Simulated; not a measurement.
# C_Si (site 2) (−2) in a 108-atom cell of SiC (P6_3mc)

Aim: the structure, spin and electronic states of C_Si (site 2) in SiC (P6_3mc) with charge −2. The model is a cell of 108 host atoms with 1 Si taken out and 1 C put in.

Program: an electronic-structure code. Level of theory: plane-wave PAW DFT, r2SCAN; relaxation and single points of a defect supercell at fixed charge in a uniform background. Results are calculated unless marked as measured.

### Step 1. The starting structure

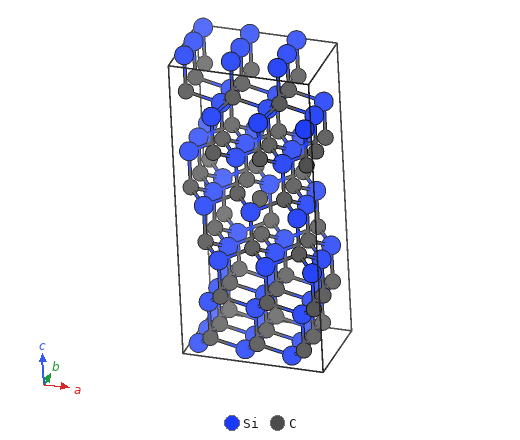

The starting structure, seen slightly off an axis (silicon blue, carbon dark grey). Some periodic images of atoms are drawn too.

The cell holds 108 atoms: 53 Si and 55 C. Its edges and angles: a = 9.236 Å, b = 9.236 Å, c = 15.108 Å, α = 90.0°, β = 90.0°, γ = 120.0°. It derives from SiC (space group P6_3mc). Nearest the centre at fractional (0.556, 0.444, 0.667): C51 at 0.00 Å, C45 at 1.88 Å, C93 at 1.88 Å, C57 at 1.88 Å, C59 at 1.89 Å, Si15 at 3.08 Å, Si39 at 3.08 Å, Si3 at 3.08 Å. The cell carries charge −2.

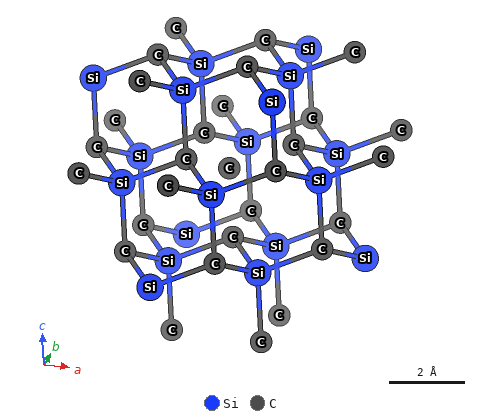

The atoms within 5 Å of the centre.

Known beforehand: the electronic dielectric constant, (7.09, 7.09, 7.35), and the static one, (10.43, 10.43, 10.95), computed on the host (DFPT, PBEsol, on the r2SCAN cell), and a cell off the functional's own equilibrium shifts the ionic part.

The cell's shortest repeat is 9.2 Å.

The run is spin-polarised, with the moment locked to 2 μB.

### Step 2. Relaxing the atoms, r2SCAN

Random displacements of about 0.05 Å break the site symmetry at the start, so that the relaxation can reach a distorted minimum if there is one. Forces are taken at one point at (¼, ¼, ¼). The cell holds 2 electrons more than the neutral one, with a uniform background that keeps it neutral on the whole. The moment is locked at 2 μB to get this spin state; other moments, where tried, are runs of their own.

Contents of qm2_M2.relax/input.yaml:

```yaml
crystal:
  lattice:
    - [9.23599493, 0.0, 0.0]
    - [-4.61799746, 7.99860624, 0.0]
    - [0.0, 0.0, 15.1078644]
  atoms:
    - { symbol: Si, position: [0.11111111, 0.22222222, 0.8329854] }
    - { symbol: Si, position: [0.22222222, 0.11111111, 0.3329854] }
    - { symbol: Si, position: [0.22222222, 0.11111111, 0.66650102] }
[... 5 atom lines left out ...]
    - { symbol: C, position: [0.11111111, 0.22222222, 0.70799668] }
[... 1 atom line left out ...]
    - { symbol: C, position: [0.22222222, 0.11111111, 0.54152848] }
[... 3 atom lines left out ...]
    - { symbol: Si, position: [0.22222222, 0.44444444, 0.66650102] }
[... 5 atom lines left out ...]
    - { symbol: C, position: [0.11111111, 0.55555556, 0.70799668] }
[... 1 atom line left out ...]
    - { symbol: C, position: [0.22222222, 0.44444444, 0.54152848] }
[... 5 atom lines left out ...]
    - { symbol: Si, position: [0.0, 0.66666667, 0.49972248] }
[... 1 atom line left out ...]
    - { symbol: C, position: [0.0, 0.66666667, 0.87436694] }
[... 1 atom line left out ...]
    - { symbol: C, position: [0.11111111, 0.88888889, 0.70799668] }
[... 3 atom lines left out ...]
    - { symbol: Si, position: [0.44444444, 0.22222222, 0.8329854] }
[... 1 atom line left out ...]
    - { symbol: Si, position: [0.55555556, 0.11111111, 0.66650102] }
[... 1 atom line left out ...]
    - { symbol: Si, position: [0.33333333, 0.0, 0.49972248] }
[... 1 atom line left out ...]
    - { symbol: C, position: [0.33333333, 0.0, 0.87436694] }
[... 1 atom line left out ...]
    - { symbol: C, position: [0.44444444, 0.22222222, 0.70799668] }
[... 1 atom line left out ...]
    - { symbol: C, position: [0.55555556, 0.11111111, 0.54152848] }
[... 1 atom line left out ...]
    - { symbol: Si, position: [0.44444444, 0.55555556, 0.8329854] }
    - { symbol: Si, position: [0.55555556, 0.44444444, 0.3329854] }
    - { symbol: C, position: [0.55555556, 0.44444444, 0.66650102] }
[... 1 atom line left out ...]
    - { symbol: Si, position: [0.33333333, 0.33333333, 0.49972248] }
[... 1 atom line left out ...]
    - { symbol: C, position: [0.33333333, 0.33333333, 0.87436694] }
    - { symbol: C, position: [0.33333333, 0.33333333, 0.37436694] }
    - { symbol: C, position: [0.44444444, 0.55555556, 0.70799668] }
[... 1 atom line left out ...]
    - { symbol: C, position: [0.55555556, 0.44444444, 0.54152848] }
[... 3 atom lines left out ...]
    - { symbol: Si, position: [0.55555556, 0.77777778, 0.66650102] }
[... 1 atom line left out ...]
    - { symbol: Si, position: [0.33333333, 0.66666667, 0.49972248] }
[... 1 atom line left out ...]
    - { symbol: C, position: [0.33333333, 0.66666667, 0.87436694] }
[... 1 atom line left out ...]
    - { symbol: C, position: [0.44444444, 0.88888889, 0.70799668] }
[... 1 atom line left out ...]
    - { symbol: C, position: [0.55555556, 0.77777778, 0.54152848] }
[... 1 atom line left out ...]
    - { symbol: Si, position: [0.77777778, 0.22222222, 0.8329854] }
[... 7 atom lines left out ...]
    - { symbol: C, position: [0.77777778, 0.22222222, 0.70799668] }
[... 3 atom lines left out ...]
    - { symbol: Si, position: [0.77777778, 0.55555556, 0.8329854] }
[... 1 atom line left out ...]
    - { symbol: Si, position: [0.88888889, 0.44444444, 0.66650102] }
[... 1 atom line left out ...]
    - { symbol: Si, position: [0.66666667, 0.33333333, 0.49972248] }
[... 1 atom line left out ...]
    - { symbol: C, position: [0.66666667, 0.33333333, 0.87436694] }
    - { symbol: C, position: [0.66666667, 0.33333333, 0.37436694] }
    - { symbol: C, position: [0.77777778, 0.55555556, 0.70799668] }
[... 1 atom line left out ...]
    - { symbol: C, position: [0.88888889, 0.44444444, 0.54152848] }
[... 1 atom line left out ...]
    - { symbol: Si, position: [0.77777778, 0.88888889, 0.8329854] }
[... 1 atom line left out ...]
    - { symbol: Si, position: [0.88888889, 0.77777778, 0.66650102] }
[... 1 atom line left out ...]
    - { symbol: Si, position: [0.66666667, 0.66666667, 0.49972248] }
[... 1 atom line left out ...]
    - { symbol: C, position: [0.66666667, 0.66666667, 0.87436694] }
    - { symbol: C, position: [0.66666667, 0.66666667, 0.37436694] }
    - { symbol: C, position: [0.77777778, 0.88888889, 0.70799668] }
[... 1 atom line left out ...]
    - { symbol: C, position: [0.88888889, 0.77777778, 0.54152848] }
    - { symbol: C, position: [0.77777778, 0.88888889, 0.04152848] }
  host:
    repeats: [3, 3, 1]
    atoms:
      - { symbol: Si, position: [0.33333333, 0.66666667, 0.8329854] }
      - { symbol: Si, position: [0.66666667, 0.33333333, 0.3329854] }
      # ... 10 more atoms of the perfect host
total_charge: -2
basis:
  ecutwfc: 500
  xc_grid: 2
hamiltonian:
  xc: r2scan
  pseudopotentials: { kind: paw, paw: { folder: soft_1 } }
kpoints:
  mp_grid: { grid: [1, 1, 1], shift: [0.25, 0.25, 0.25] }
magnetization:
  spin_polarized: true
  initial_magnetization: 2
  spin_locking: { lock_magnetization: hard }
scf:
  occupations: { method: fixed }
  max_iter: 100
output:
  forces: true
  charged_corrections:
    epsilon: [7.09, 7.09, 7.35]
    static_epsilon: [10.43, 10.43, 10.95]
    defect_position: [0.555556, 0.444444, 0.666501]
relax:
  f_tol: 0.02
  max_steps: 80
  random_displacement: { amplitude: 0.05, seed: 8785 }
checkpoint:
  write: "../qm2_M2.relax.run"
  compress: false
  write_wavefunctions: true
  write_every: 100000
```

Command:

```console
dft run input.yaml --threads 8 --pin off --max-ram 15073MiB --backend cpu --events-out ev --progress --plain --runs-dir out
```

Numbers of over 12 decimals in the logs are rounded to 6 here.

The program printed:

```text
[... repeated set-up lines and file paths are left out, and long positions are rounded to six places ...]
Warning: This run holds its total moment fixed (magnetization.spin_locking.lock_magnetization: hard) and mixes its density by anderson or broyden (scf.mixing.algorithm, typed or taken by auto). [...]
Engine: dft, aarch64-unknown-linux-gnu
Pseudopotentials: kind: paw
Pseudopotential: Si, paw, valence charge 4, recommended cutoff 500 eV (meta_gga), soft_1/Si.paw
Pseudopotential: C, paw, valence charge 4, recommended cutoff 500 eV (meta_gga), soft_1/C.paw
Functional definition: r2SCAN
  parameter k0 = 0.174
  parameter k1 = 0.065
  parameter a1 = 4.9479
  exchange = r2scan_x(k0 = k0, k1 = k1, a1 = a1)
  correlation = r2scan_c
Crystal: 108 atoms, lattice volume = 1116.095 Å³
Basis set: ecut = 500 eV, 28399 PW (Γ), exchange–correlation on 144×144×240 points (8 copies of the dense FFT grid, shifted against one another)
Bands: 326, of which v1, the nominal top of the filled ones, is band 217 counted from 1 (216 counted from 0)
Symmetry: 1 space group operations
k-points: 1
Non-local potential: Si, projectors of the file, l = 0: 2, l = 1: 2, l = 2: 1
Non-local potential: C, projectors of the file, l = 0: 2, l = 1: 2, l = 2: 1
PAW form: soft (Blöchl's): semilocal exchange-correlation on the pseudo side does not see the compensation charge
PAW frozen core: Si, regenerated for the run's functional (the file was generated under x = pbe(κ = 0.804, μ = 0.219515), c = pbe(β = 0.066725))
PAW frozen core: C, regenerated for the run's functional (the file was generated under x = pbe(κ = 0.804, μ = 0.219515), c = pbe(β = 0.066725))
PAW one-centre angular grid: Si, 302 points (default); XC on 160 Gauss nodes
PAW one-centre angular grid: C, 302 points (default); XC on 219 of its mesh's 2255 points in the sphere
Initial density: superposition of atomic densities (chi_scale 0.1, normalization cell)
Starting moments: Σ|m| = 2 μB on 108 of 108 sites
Initial wavefunctions: pseudopotential atomic-orbital guess
Functional: x = r2scan, c = r2scan; τ floored in thin density (d = 2e-4 eV/Å³)
SCF iter   1: F=—  HF=-47783.626183 eV  |F-HF|=—  |Δ(HF+E_count)|=         —  Δρ=7.08e-2 (↑6.97e-2 ↓7.08e-2)  dr2=2.72e2  dr2_τ=7.28e0  dr2_m=1.39e-2  M=2.000 μB ∫|m|=2.000 μB  β_m=1.20  ethr=3.10e-3  ⟨swp⟩=5.0  Hψ=2229  notcnv=0  defer=208
preconditioner: auto → Resta (q_TF=auto, 2.331 Å⁻¹)  ε∞=3.9  [insulator: Δε(μ)=0.140 eV  Ē_g=13.687 eV  n_scr=244 (ndim 8)  ℏωp=23.2 eV  f_vac=0.000  ε∞_Penn≈3.9]
spin=Collinear: Resta preconditioning applied to the charge; magnetization (m = ρ↑ − ρ↓) channel mixes plain (no charge-response kernel on spin).
SCF iter   2: F=—  HF=-47730.853408 eV  |F-HF|=—  |Δ(HF+E_count)|=    5.28e1  Δρ=4.10e-2 (↑4.09e-2 ↓4.10e-2)  dr2=8.82e1  dr2_τ=3.73e-1  dr2_m=6.92e-4  M=2.000 μB ∫|m|=2.070 μB  β_m=1.20  ethr=3.10e-3  ⟨swp⟩=3.0  Hψ=1115  notcnv=0  defer=212  κ⁻¹=1.0e0(r=1)
SCF iter   3: F=—  HF=-47714.702295 eV  |F-HF|=—  |Δ(HF+E_count)|=    1.62e1  Δρ=1.58e-2 (↑1.58e-2 ↓1.58e-2)  dr2=7.82e0  dr2_τ=3.47e-2  dr2_m=7.52e-4  M=2.000 μB ∫|m|=2.140 μB  β_m=1.20  ethr=3.10e-3  ⟨swp⟩=3.0  Hψ=1003  notcnv=0  defer=212  κ⁻¹=6.3e-2(r=2)
SCF iter   4: F=—  HF=-47715.378706 eV  |F-HF|=—  |Δ(HF+E_count)|=   6.76e-1  Δρ=1.02e-2 (↑1.02e-2 ↓1.02e-2)  dr2=2.63e0  dr2_τ=1.46e-2  dr2_m=6.63e-4  M=2.000 μB ∫|m|=2.124 μB  β_m=1.20  ethr=1.80e-3  ⟨swp⟩=3.0  Hψ=940  notcnv=0  defer=214  κ⁻¹=4.7e-3(r=3)
SCF iter   5: F=—  HF=-47715.795217 eV  |F-HF|=—  |Δ(HF+E_count)|=   4.17e-1  Δρ=2.10e-3 (↑2.04e-3 ↓2.10e-3)  dr2=1.46e-1  dr2_τ=1.57e-3  dr2_m=6.70e-4  M=2.000 μB ∫|m|=2.101 μB  β_m=1.20  ethr=6.07e-4  ⟨swp⟩=2.0  Hψ=614  notcnv=0  defer=212  κ⁻¹=4.7e-4(r=4)
SCF iter   6: F=—  HF=-47715.824927 eV  |F-HF|=—  |Δ(HF+E_count)|=   2.97e-2  Δρ=7.21e-4 (↑6.52e-4 ↓7.21e-4)  dr2=1.73e-2  dr2_τ=9.17e-5  dr2_m=1.35e-4  M=2.000 μB ∫|m|=2.094 μB  β_m=1.20  ethr=3.35e-5  ⟨swp⟩=2.5  Hψ=776  notcnv=0  defer=214  κ⁻¹=3.3e-5(r=5)
SCF iter   7: F=—  HF=-47715.826945 eV  |F-HF|=—  |Δ(HF+E_count)|=   2.02e-3  Δρ=5.00e-4 (↑5.00e-4 ↓4.72e-4)  dr2=5.59e-3  dr2_τ=5.79e-5  dr2_m=2.46e-5  M=2.000 μB ∫|m|=2.098 μB  β_m=1.20  ethr=3.99e-6  ⟨swp⟩=2.0  Hψ=774  notcnv=0  defer=214  κ⁻¹=2.8e-5(r=6)
SCF iter   8: F=—  HF=-47715.827752 eV  |F-HF|=—  |Δ(HF+E_count)|=   8.07e-4  Δρ=2.88e-4 (↑2.83e-4 ↓2.88e-4)  dr2=2.15e-3  dr2_τ=1.47e-5  dr2_m=3.43e-6  M=2.000 μB ∫|m|=2.100 μB  β_m=1.20  ethr=1.29e-6  ⟨swp⟩=2.0  Hψ=819  notcnv=0  defer=214  κ⁻¹=4.1e-6(r=7)
SCF iter   9: F=—  HF=-47715.828624 eV  |F-HF|=—  |Δ(HF+E_count)|=   8.72e-4  Δρ=7.00e-5 (↑7.00e-5 ↓6.58e-5)  dr2=5.71e-4  dr2_τ=9.33e-7  dr2_m=7.16e-6  M=2.000 μB ∫|m|=2.100 μB  β_m=1.20  ethr=4.95e-7  ⟨swp⟩=2.0  Hψ=828  notcnv=0  defer=214  κ⁻¹=5.9e-7(r=8)
SCF iter  10: F=—  HF=-47715.828661 eV  |F-HF|=—  |Δ(HF+E_count)|=   3.71e-5  Δρ=3.64e-5 (↑3.54e-5 ↓3.64e-5)  dr2=6.76e-5  dr2_τ=2.24e-7  dr2_m=1.13e-6  M=2.000 μB ∫|m|=2.100 μB  β_m=1.20  ethr=1.32e-7  ⟨swp⟩=3.0  Hψ=769  notcnv=0  defer=214  κ⁻¹=4.5e-7(r=8)
[...]
relax step   6: F+E_penalty+E_count = -47720.66585468 eV  Δ(F+E_penalty+E_count) = -1.118e-3 eV  max|allowed force component| = 4.846e-3 eV/Å  Δτ_max = 0.0023 Å  (9 SCF iters, accepted)
NSCF: frozen V_eff on 1 k-points
the band table was solved once a step of the walk had ended and its energy, with any forces and stress, was formed, with the checks that follow a solve (3482 applications of the Hamiltonian). They found nothing against the state; [...]
iter 1 solved again at ethr=2.31e-12 eV; its pass at ethr=3.10e-3 eV (dr2=1.00e-8 eV) is discarded
SCF iter   1: F=—  HF=-47720.665855 eV  |F-HF|=—  |Δ(HF+E_count)|=         —  Δρ=5.53e-7 (↑5.50e-7 ↓5.53e-7)  dr2=9.91e-9  dr2_τ=5.01e-11  dr2_m=9.83e-11  M=2.000 μB ∫|m|=2.098 μB  β_m=1.20  ethr=2.31e-12  ⟨swp⟩=1.0  Hψ=1810  notcnv=0
SCF iter   2: F=-47720.665855 eV  HF=-47720.665855 eV  |F-HF|=4.47e-9  |Δ(HF+E_count)|=   3.76e-9  Δρ=4.10e-7 (↑4.09e-7 ↓4.10e-7)  dr2=4.26e-9  dr2_τ=2.87e-11  dr2_m=4.10e-12  M=2.000 μB ∫|m|=2.098 μB  ethr=2.28e-12  ⟨swp⟩=2.0  Hψ=1094  notcnv=0
SCF 7 converged in 2 iterations: F = -47720.665855 eV  dr2 = 4.26e-9
NSCF: frozen V_eff on 1 k-points
the band table was solved once a step of the walk had ended and its energy, with any forces and stress, was formed, with the checks that follow a solve (2100 applications of the Hamiltonian). They found nothing against the state; [...]
SCF converged after 2 iterations
Stability not checked: this state was not tested for a lower state beside it, because the mixer in use, unlike msr1, does not test its closes by its own steps (another_mixer; see scf.mixing.algorithm and scf.lower_state_search)
Magnetization: 2.0000 μB (218.0000 up, 216.0000 down)
Absolute magnetization: 2.1027 μB (∫|ρ↑−ρ↓|, with the PAW one-centre terms)
Spin contamination: 0.0016 ħ² per cell (⟨S²⟩ above its minimum at these occupations)
Per-site moments (μB) at R_I (Å): [(0.00254369, 0.775540), (0.00349293, 0.775644), (0.00476924, 0.773733), [... 105 left out ...]
Free energy (F): -47720.665855 eV
Harris-Foulkes:  -47720.665855 eV  (|F-HF|=4.47e-9)
Internal energy: -47720.665855 eV  (E = F + TS)
E sigma→0 (E₀):  -47720.665855 eV
Fermi energy:    12.068816 (↑ 12.068816, ↓ 9.064800) eV
--- Per-component energies (eV) ---
  E_band       = 1345.192251
  E_kinetic    = 7257.337972
  E_local      = -5221.678876  (includes V_loc(G=0)·N_el)
  E_nonlocal   = 2383.097586
  E_hartree    = 1763.447922
  E_xc         = -5481.588456
  E_vxc        = -6390.432374  (∫ρ·V_xc dr)
  E_paw        = -33056.018757  (= ΣΔE_a)
  E_vpaw       = -508.955450  (= ΣTr[D̂ρ^β])
  E_aug_tail   = 0.000792  (compensation charges beyond the density's cutoff)
  E_vtau       = 298.926784  (kinetic-family band-sum trace: ∫τ·v_τ [+ j·A + Jᵃ·Aᵃ] dr)
  E_ewald      = -15359.850519
  E_core_change = -5.413518  (= ΣΔE_core)
  E_smearing   = -0.000000  (= −TS)
  E_closure    = -0.000000  (closes the sum)
  E_deformation_potential = -35.931450  (in the stress; not in F)
  Σ components = -47720.665855   (vs F -47720.665855, Δ=0.00e0)
--- Forces (eV/Å), atoms counted from 1 ---
  atom   1  Si     0.00151186    -0.00172105    -0.00049738
  atom   2  Si     0.00183612    -0.00093816    -0.00070927
  atom   3  Si     0.00029578    -0.00039534     0.00053570
  [... 11 atoms left out ...]
  atom  15  Si     0.00122723     0.00080661    -0.00125090
  [... 23 atoms left out ...]
  atom  39  Si    -0.00071458     0.00032849     0.00057595
  [... 5 atoms left out ...]
  atom  45  C     -0.00171354    -0.00110447     0.00118014
  [... 5 atoms left out ...]
  atom  51  C      0.00031158    -0.00484376    -0.00405766
  [... 5 atoms left out ...]
  atom  57  C      0.00054172    -0.00025432    -0.00021246
  [... 1 atom left out ...]
  atom  59  C      0.00157707     0.00270798     0.00147315
  [... 3 atoms left out ...]
  atom  63  Si    -0.00122591     0.00139311    -0.00186159
  [... 29 atoms left out ...]
  atom  93  C     -0.00006304     0.00268271     0.00216236
  [... 5 atoms left out ...]
  atom  99  Si    -0.00057246     0.00058145    -0.00069515
  [... 9 atoms left out ...]
  max |Σ_I F_I| component: 6.93e-2 eV/Å
--- Charged-cell corrections in eV (Makov–Payne, q = -2.000 e, ε = [10.430, 10.430, 10.950]) ---
  F (periodic)     = -47720.665855  (uncorrected; the corrections below are reported, never added to it)
  E_corr1          = +0.666091  (monopole, q²α_M/2ε̄L, of the cell on which ε is isotropic)
  F Makov-Payne    = -47719.999764  (F + E_corr1; no measured alignment; for a localised charge, not one spread in a band: unchecked)
  no potential alignment in this run, which stands beside a crystal: run the host's input off dft write-host-input, and read the two finished runs by dft place-levels (neither reads a slab, a wire or a sheet, whose cell leaves a vacuum)
--- Band table (eV) ---
  k-point 0 ↑: bands = ["-6.7147", "-6.3707", "-6.1614", "-6.0338", [... 318 left out ...] "17.9944", "18.0217", "18.0467", "18.0907"]
  k-point 0 ↓: bands = ["-6.6834", "-6.3374", "-6.1324", "-6.0025", [... 318 left out ...] "18.0307", "18.0605", "18.0842", "18.1330"]
--- Relaxed structure (6 steps of the walk, 5 accepted, 0 SCFs on fresh bases) ---
  F+E_penalty+E_count = -47720.66585468 eV   max|allowed force component| = 4.846e-3 eV/Å
  atoms:
    - { symbol: Si, position: [0.113156, 0.221168, 0.832902] }
    - { symbol: Si, position: [0.221480, 0.113312, 0.333714] }
    - { symbol: Si, position: [0.225756, 0.115427, 0.666209] }
    [... 11 atoms left out ...]
    - { symbol: Si, position: [0.225795, 0.443575, 0.666128] }
    [... 23 atoms left out ...]
    - { symbol: Si, position: [0.557867, 0.115589, 0.666302] }
    [... 5 atoms left out ...]
    - { symbol: C, position: [0.457245, 0.245239, 0.703725] }
    [... 5 atoms left out ...]
    - { symbol: C, position: [0.555992, 0.444578, 0.666316] }
    [... 5 atoms left out ...]
    - { symbol: C, position: [0.456763, 0.543952, 0.703777] }
    [... 1 atom left out ...]
    - { symbol: C, position: [0.555261, 0.444827, 0.555610] }
    [... 3 atoms left out ...]
    - { symbol: Si, position: [0.557131, 0.774885, 0.666092] }
    [... 29 atoms left out ...]
    - { symbol: C, position: [0.755695, 0.543639, 0.703714] }
    [... 5 atoms left out ...]
    - { symbol: Si, position: [0.885250, 0.774919, 0.666183] }
    [... 9 atoms left out ...]
```

Run time: 4.7 min. Hardware: 8 threads of Arm Neoverse V1, shared host; peak memory 5.4 GiB; 36 min of CPU time.

Step by step:

| step | energy less that of the first step (eV) | largest force component (eV/Å) |
| --- | --- | --- |
| 1 | 0.0000 | 2.4840 |
| 2 | -3.4452 | 1.8127 |
| 3 | -4.8154 | 0.4328 |
| 4 | -4.8361 | 0.0536 |
| 5 | -4.8352 | 0.0551 |
| 6 | -4.8372 | 0.0048 |

Relaxation step 5 was tried and not accepted.

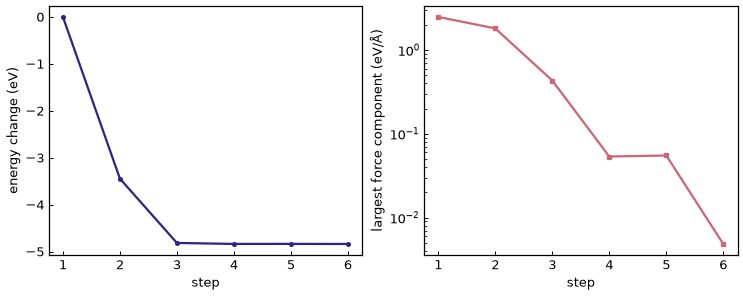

Energy and largest force along the relaxation.

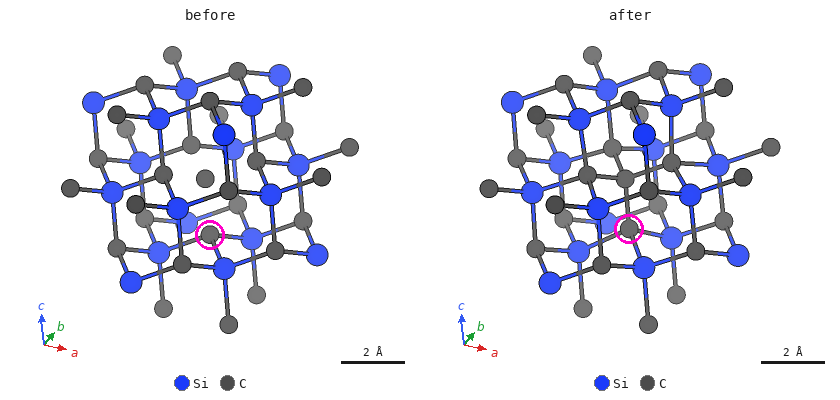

Before and after: the atoms that start within 5 Å of the centre. C59, which moves most, is ringed if it is among them.

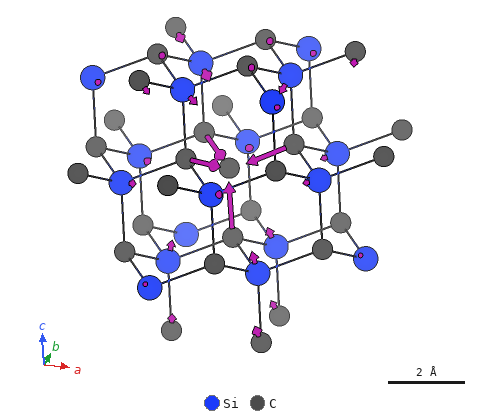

Displacements in the relaxation from the typed sites near the centre, exaggerated, the mean shift taken out; the longest in the cell stands for 0.21 Å.

The atoms that moved most (Å, from the sites as typed, ahead of the random displacement, the mean shift of all atoms taken out):

| atom | dx | dy | dz | length |
| --- | --- | --- | --- | --- |
| C59 | -0.006 | 0.001 | 0.209 | 0.209 |
| C57 | 0.166 | -0.095 | -0.067 | 0.202 |
| C45 | 0.010 | 0.182 | -0.068 | 0.195 |
| C93 | -0.151 | -0.097 | -0.068 | 0.192 |
| Si49 | 0.053 | -0.030 | -0.039 | 0.072 |
| Si89 | -0.028 | 0.015 | 0.051 | 0.059 |
| C67 | 0.041 | -0.022 | -0.034 | 0.057 |
| C92 | -0.038 | 0.022 | 0.037 | 0.057 |

The largest force component ends at 0.0048 eV/Å, within the tolerance of 0.02 eV/Å. The energy fell by 4.84 eV, counted from the randomly displaced start.

Neighbours of C51 at the end:

```
 atom  distance (Å)
  C59         1.673
  C57         1.686
  C45         1.692
  C93         1.694
 Si89         3.018
 Si49         3.020
Si101         3.031
 Si53         3.033
 Si37         3.037
 Si85         3.038
  Si3         3.045
 Si15         3.045
 Si63         3.045
 Si99         3.046
 Si39         3.047
 Si87         3.049
```

Among the atoms that came to bonding distance: C45–C51 1.69 Å (from 1.88); C57–C51 1.69 Å (from 1.88); C59–C51 1.67 Å (from 1.89).

(Continued in part 2 of 2.)

[Logs are printed without paths, hosts, clocks, repeated set-up lines and the standing remarks that a program may print on its own settings, such as how far it seeks lower states.]

[Hosts, paths, dates, database ids (printed as entryN), source tags and the programs' standing remarks are cut or masked in the printed files.]

[A defect's name tells the site on which it was built; relaxed atoms can leave that site.]

[For some hosts the program warned that the k-mesh of the response run may be too coarse for force constants and the static dielectric constant; such warnings are not shown here.]
